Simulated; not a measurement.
# C2H8GaN: one molecule under many settings, part 2 of 2

Gaussian basis; the settings change from run to run.

### 6 wB97X-V/def2-SVPD

Set apart from the defaults: atoms shaken by 0.08 Å, relativity set to scalar.

in.yaml

```yaml
crystal:
  periodic: [false, false, false]
  atoms:
    - {symbol: C, position_ang: [-0.454094, 1.567777, 0.518430]}
    - {symbol: C, position_ang: [0.601111, 0.322749, 0.865709]}
    - {symbol: N, position_ang: [0.719821, -0.398641, -0.439345]}
    - {symbol: Ga, position_ang: [0.172092, -2.102157, -0.994685]}
    - {symbol: H, position_ang: [-0.148093, 2.263513, -0.340824]}
    - {symbol: H, position_ang: [-0.773139, 2.251447, 1.320632]}
    - {symbol: H, position_ang: [-1.521787, 1.422736, 0.051964]}
    - {symbol: H, position_ang: [-0.237578, -0.224257, 1.224255]}
    - {symbol: H, position_ang: [1.440693, 0.727140, 1.164429]}
    - {symbol: H, position_ang: [0.965691, 0.093835, -1.203005]}
    - {symbol: H, position_ang: [0.518469, -2.750674, -2.186056]}
    - {symbol: H, position_ang: [-0.800656, -2.790150, 0.165411]}
basis:
  gaussian: {orbitals: def2-SVPD}
hamiltonian: {xc: {name: wB97X-V}, pseudopotentials: {relativity: scalar}}
```

The run is started by

```sh
dft run in.yaml --threads 4 --pin off --events-out ev --progress --plain --max-ram 10444MiB
```

Standard output:

```text
Functional definition: wB97X-V
  name "wB97X-V"
  cite "Mardirossian & Head-Gordon, Phys. Chem. Chem. Phys. 16, 9904 (2014) doi:10.1039/C3CP54374A"
  cite "Becke, J. Chem. Phys. 107, 8554 (1997) doi:10.1063/1.475007"
  cite "Vydrov & Van Voorhis, J. Chem. Phys. 133, 244103 (2010) doi:10.1063/1.3521275"
  parameter omega = 0.3/bohr
  parameter cx = 0.167
  parameter cx1 = 0.603
  parameter cx2 = 1.194
  parameter css0 = 0.556
  parameter css1 = -0.257
  parameter cos0 = 1.219
  parameter cos1 = -1.850
  parameter b = 6.0
  parameter c = 0.01
  exchange = spin_sum(e_x_unif_sr(omega)*poly(b97_u_x, 1 - cx, cx1, cx2)) + cx*exact_x_sr(omega) + exact_x_lr(omega)
  correlation = spin_sum(e_c_pw_same_spin*poly(b97_u_same, css0, css1))
      + integral(e_c_pw_opposite_spin*poly(b97_u_opposite, cos0, cos1)) + vv10(b, c)
1470 factors; their error is unknown
560 factors; integrals over basis functions are off by at most 8.5e-6 eV
mean field evaluation 1: about -56460.9791 eV, gradient 4.8e1 eV
mean field evaluation 2: about -56459.7613 eV, gradient 5.5e1 eV
mean field evaluation 4: about -56465.8786 eV, gradient 2.1e0 eV
mean field evaluation 8: about -56465.8936 eV, gradient 1.2e-1 eV
mean field evaluation 16: about -56465.9888 eV, gradient 1.5e-4 eV
mean field -56465.98879095 eV, -2075.0868140454 hartree, gradient 4.4e-5 eV, S^2 0.000000; 0 other end points of the search recorded, 0 dependent functions left out
reference -56465.98878823 eV, -2075.0868139458 hartree; 29, 29 occupied and 133, 133 virtual orbitals, 1470 factors
Total energy: -56465.98878823 eV, -2075.0868139458 hartree
Relativity: scalar
```

Run time: 11 s. Hardware: 4 threads of Intel Xeon at 2.50GHz, shared host; peak memory 0.49 GiB.

### 7 PBE0-DH/cc-pVTZ

This run has a grid of angular degree 23.

in.yaml

```yaml
crystal:
  periodic: [false, false, false]
  atoms:
    - {symbol: C, position_ang: [-0.538143, 1.581347, 0.402026]}
    - {symbol: C, position_ang: [0.320735, 0.356518, 0.668867]}
    - {symbol: N, position_ang: [0.582628, -0.426233, -0.517123]}
    - {symbol: Ga, position_ang: [0.044560, -2.123464, -0.869454]}
    - {symbol: H, position_ang: [-0.056071, 2.244632, -0.322050]}
    - {symbol: H, position_ang: [-0.704107, 2.152972, 1.319378]}
    - {symbol: H, position_ang: [-1.508914, 1.289870, -0.006006]}
    - {symbol: H, position_ang: [-0.179712, -0.286984, 1.399427]}
    - {symbol: H, position_ang: [1.262772, 0.673009, 1.138460]}
    - {symbol: H, position_ang: [1.095150, 0.086444, -1.219198]}
    - {symbol: H, position_ang: [0.446673, -2.715315, -2.256842]}
    - {symbol: H, position_ang: [-0.765571, -2.832798, 0.262495]}
basis:
  gaussian: {orbitals: cc-pVTZ, final_grid: {core_spheres: 8, valence_spheres: 7, degree: 23}}
hamiltonian: {xc: {name: PBE0-DH}}
```

Launched as before.

Standard output:

```text
Functional definition: PBE0-DH
  name "PBE0-DH"
  cite "Brémond & Adamo, J. Chem. Phys. 135, 024106 (2011) doi:10.1063/1.3604569"
  cite "Perdew, Burke & Ernzerhof, Phys. Rev. Lett. 77, 3865 (1996) doi:10.1103/PhysRevLett.77.3865"
  parameter a = 1/2
  parameter c = 1/8
  exchange = (1 - a)*pbe_x + a*exact_x
  correlation = (1 - c)*pbe_c + c*(mp2_os + mp2_ss)
1407 factors; integrals over basis functions are off by at most 1.0e-3 eV
mean field evaluation 1: about -56050.8180 eV, gradient 5.6e1 eV
mean field evaluation 2: about -56050.8884 eV, gradient 5.6e1 eV
mean field evaluation 4: about -56057.2315 eV, gradient 1.0e1 eV
mean field evaluation 8: about -56057.4701 eV, gradient 4.8e-1 eV
mean field evaluation 16: about -56057.4708 eV, gradient 2.8e-4 eV
mean field -56057.47080742 eV, -2060.0740550541 hartree, gradient 2.2e-6 eV, S^2 0.000000; 0 other end points of the search recorded, 0 dependent functions left out
12 core orbitals not correlated: weight in the atoms' cores, before any rotation towards them, 1.000 or more for the frozen orbitals, at most 0.000 for the correlated occupied ones
reference -56057.47083216 eV, -2060.0740559633 hartree; 17, 17 occupied and 216, 216 virtual orbitals, 1407 factors
second order -24.89034493 eV of doubles, -0.00000000 eV of singles
Total energy: -56060.58212527 eV, -2060.1883938764 hartree
```

It took 9.1 s on 4 threads of Intel Xeon at 2.50GHz, shared host; peak memory 0.64 GiB.

### 8 PBE/6-31G

Options: the search for lower states set to off.

in.yaml: that of step 7 with these lines changed.

```diff
@@ -16,3 +16,5 @@
 basis:
-  gaussian: {orbitals: cc-pVTZ, final_grid: {core_spheres: 8, valence_spheres: 7, degree: 23}}
-hamiltonian: {xc: {name: PBE0-DH}}
+  gaussian: {orbitals: 6-31G}
+hamiltonian: {xc: {name: PBE}}
+scf: {lower_state_search: off}
+output: {forces: true}
```

Same command.

Standard output:

```text
Functional definition: PBE
  name "PBE"
  cite "Perdew, Burke & Ernzerhof, Phys. Rev. Lett. 77, 3865 (1996) doi:10.1103/PhysRevLett.77.3865"
  parent pbe
  parameter kappa = 0.804
  parameter beta = 0.06672455060314922
  exchange = pbe_x(kappa = kappa, mu = beta*pi^2/3)
  correlation = pbe_c(beta = beta)
these checks for a lower state are left out or cut short: stability, starts, cluster_reference, orbital_swaps, neighbouring_geometries, increment
895 factors; integrals over basis functions are off by at most 5.3e-4 eV
mean field evaluation 1: about -56037.0048 eV, gradient 7.4e1 eV
mean field evaluation 2: about -55977.7671 eV, gradient 1.5e2 eV
mean field evaluation 4: about -56048.9429 eV, gradient 1.3e1 eV
mean field evaluation 8: about -56049.2821 eV, gradient 2.1e-1 eV
mean field evaluation 16: about -56049.2823 eV, gradient 9.7e-6 eV
mean field -56049.28225258 eV, -2059.7731312144 hartree, gradient 9.7e-6 eV, S^2 0.000000; 0 other end points of the search recorded, 0 dependent functions left out
the calculation of the forces begins
reference -56049.28230051 eV, -2059.7731329757 hartree; 29, 29 occupied and 43, 43 virtual orbitals, 895 factors
Total energy: -56049.28230051 eV, -2059.7731329757 hartree
Atom 0 at    -0.538143     1.581347     0.402026 Å, force    -0.074702     0.126543    -0.015127 eV/Å
Atom 1 at     0.320735     0.356518     0.668867 Å, force    -0.035850     0.074560     0.404547 eV/Å
Atom 2 at     0.582628    -0.426233    -0.517123 Å, force    -0.190910    -0.741426    -0.204296 eV/Å
Atom 3 at     0.044560    -2.123464    -0.869454 Å, force     0.033032     0.085892     0.007464 eV/Å
Atom 4 at    -0.056071     2.244632    -0.322050 Å, force     0.155966     0.256964    -0.257464 eV/Å
Atom 5 at    -0.704107     2.152972     1.319378 Å, force    -0.061969     0.204521     0.304059 eV/Å
Atom 6 at    -1.508914     1.289870    -0.006006 Å, force    -0.334223    -0.099607    -0.137931 eV/Å
Atom 7 at    -0.179712    -0.286984     1.399427 Å, force    -0.159944    -0.232669     0.242954 eV/Å
Atom 8 at     1.262772     0.673009     1.138460 Å, force     0.342762     0.114382     0.164705 eV/Å
Atom 9 at     1.095150     0.086444    -1.219198 Å, force     0.335544     0.259972    -0.492680 eV/Å
Atom 10 at     0.446673    -2.715315    -2.256842 Å, force     0.033028    -0.020853    -0.088518 eV/Å
Atom 11 at    -0.765571    -2.832798     0.262495 Å, force    -0.042734    -0.028277     0.072287 eV/Å
Dipole moment:     0.080544     0.293280     0.040638 e Å
Checks for a lower state left out: stability, starts, cluster_reference, orbital_swaps, neighbouring_geometries, increment
```

Wall time 2.1 s (4 threads of Intel Xeon at 2.50GHz, shared host).

Largest force 0.792 eV/Å, dipole 1.47 D.

### 9 SPW92/pcseg-2

in.yaml: that of step 8 with these lines changed.

```diff
@@ -16,5 +16,3 @@
 basis:
-  gaussian: {orbitals: 6-31G}
-hamiltonian: {xc: {name: PBE}}
-scf: {lower_state_search: off}
-output: {forces: true}
+  gaussian: {orbitals: pcseg-2}
+hamiltonian: {xc: {name: SPW92}}
```

The command is unchanged.

Standard output:

```text
Functional definition: SPW92
  name "SPW92"
  cite "Dirac, Proc. Camb. Phil. Soc. 26, 376 (1930) doi:10.1017/S0305004100016108"
  cite "Slater, Phys. Rev. 81, 385 (1951) doi:10.1103/PhysRev.81.385"
  cite "Perdew & Wang, Phys. Rev. B 45, 13244 (1992) doi:10.1103/PhysRevB.45.13244"
  exchange = slater_x
  correlation = pw_c
1266 factors; their error is unknown
mean field evaluation 1: about -55939.5375 eV, gradient 9.8e1 eV
mean field evaluation 2: about -55838.7360 eV, gradient 2.0e2 eV
mean field evaluation 4: about -55958.2600 eV, gradient 2.8e1 eV
mean field evaluation 8: about -55959.8372 eV, gradient 1.3e-1 eV
mean field evaluation 16: about -55959.7840 eV, gradient 2.2e-4 eV
mean field -55959.78402096 eV, -2056.4841318665 hartree, gradient 4.1e-5 eV, S^2 0.000000; 0 other end points of the search recorded, 0 dependent functions left out
reference -55959.78407645 eV, -2056.4841339055 hartree; 29, 29 occupied and 216, 216 virtual orbitals, 1266 factors
Total energy: -55959.78407645 eV, -2056.4841339055 hartree
```

It took 2.7 s on 4 threads of Intel Xeon at 2.50GHz, shared host; peak memory 0.31 GiB.

### 10 RPBE/def2-TZVP

Options: atoms shaken by 0.15 Å, D3(BJ) with three-body dispersion.

in.yaml

```yaml
crystal:
  periodic: [false, false, false]
  atoms:
    - {symbol: C, position_ang: [-0.491793, 1.568669, 0.505154]}
    - {symbol: C, position_ang: [0.198915, 0.171575, 0.705787]}
    - {symbol: N, position_ang: [0.643538, -0.445835, -0.657169]}
    - {symbol: Ga, position_ang: [0.149738, -1.868956, -0.951524]}
    - {symbol: H, position_ang: [-0.049445, 2.239209, -0.124485]}
    - {symbol: H, position_ang: [-0.884256, 2.318552, 1.457318]}
    - {symbol: H, position_ang: [-1.444217, 1.255780, -0.004513]}
    - {symbol: H, position_ang: [0.023713, -0.131490, 1.480337]}
    - {symbol: H, position_ang: [1.008384, 0.778711, 1.189827]}
    - {symbol: H, position_ang: [0.905863, 0.224607, -1.356894]}
    - {symbol: H, position_ang: [0.085337, -3.021438, -2.201986]}
    - {symbol: H, position_ang: [-0.725849, -2.671884, 0.206348]}
basis:
  gaussian: {orbitals: def2-TZVP}
hamiltonian: {xc: {name: RPBE}, dispersion: d3bjatm}
```

The command is unchanged.

Standard output:

```text
Functional definition: RPBE
  name "RPBE"
  cite "Hammer, Hansen & Nørskov, Phys. Rev. B 59, 7413 (1999) doi:10.1103/PhysRevB.59.7413"
  cite "Perdew, Burke & Ernzerhof, Phys. Rev. Lett. 77, 3865 (1996) doi:10.1103/PhysRevLett.77.3865"
  parameter kappa = 0.804
  parameter beta = 0.06672455060314922
  exchange = rpbe_x(kappa = kappa, mu = beta*pi^2/3)
  correlation = pbe_c(beta = beta)
1235 factors; their error is unknown
mean field evaluation 1: about -56050.0006 eV, gradient 8.9e1 eV
mean field evaluation 2: about -55992.1894 eV, gradient 1.7e2 eV
mean field evaluation 4: about -56065.2558 eV, gradient 2.0e1 eV
mean field evaluation 8: about -56065.9777 eV, gradient 1.3e-1 eV
mean field evaluation 16: about -56065.9416 eV, gradient 4.4e-4 eV
mean field -56065.94157484 eV, -2060.3853500154 hartree, gradient 3.9e-5 eV, S^2 0.000000; 0 other end points of the search recorded, 0 dependent functions left out
reference -56065.94162288 eV, -2060.3853517807 hartree; 29, 29 occupied and 160, 160 virtual orbitals, 1235 factors
Total energy: -56067.10178836 eV, -2060.4279870758 hartree
```

It took 3 s on 4 threads of Intel Xeon at 2.50GHz, shared host.

### 11 All runs side by side

```
               level  charge  multiplicity               geometry  functions  energy (eV)   time
rPW86-PBE/def2-mTZVP       0             1                relaxed        117   -56103.702  4.3 s
    B97/x2c-TZVPPall       0             1  relaxed, point charge        253   -56589.203   62 s
   PBE0-DH/def2-TZVP       1             2                 scaled        189   -56048.376   18 s
revPBE0/x2c-TZVPPall       0             3                relaxed        253   -56584.087   31 s
   wB97X-V/def2-SVPD       0             1                 shaken        162   -56465.989   11 s
     PBE0-DH/cc-pVTZ       0             1                relaxed        245   -56060.582  9.1 s
           PBE/6-31G       0             1                relaxed         72   -56049.282  2.1 s
       SPW92/pcseg-2       0             1                relaxed        245   -55959.784  2.7 s
      RPBE/def2-TZVP       0             1                 shaken        189   -56067.102    3 s
```

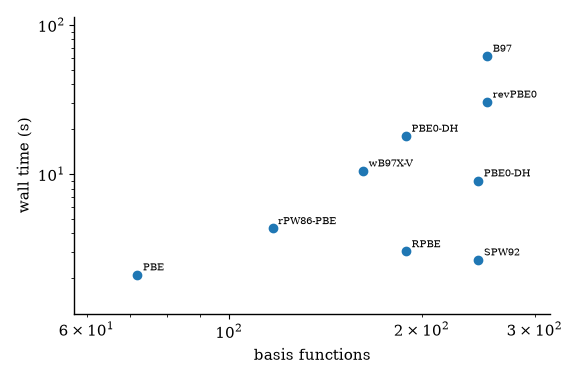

Wall time against the number of basis functions (shared host).

### 12 What came out

This closing draws on all 2 parts.

| quantity | value |
| --- | --- |
| runs | 9 |
| quickest | PBE/6-31G, 2.1 s |
| slowest | B97/x2c-TZVPPall, 62 s |
| spread of total energies, same state and geometry | 143.9 eV |

B97/x2c-TZVPPall took 29 times as long as PBE/6-31G. The jobs differ in tasks and options as well as level. The totals spread over 144 eV; they can't be compared across methods or bases. At the PBE0-D4/def2-TZVP geometry and in the same state, runs without warnings or point charges leave forces up to 0.79 eV/Å (PBE/6-31G).
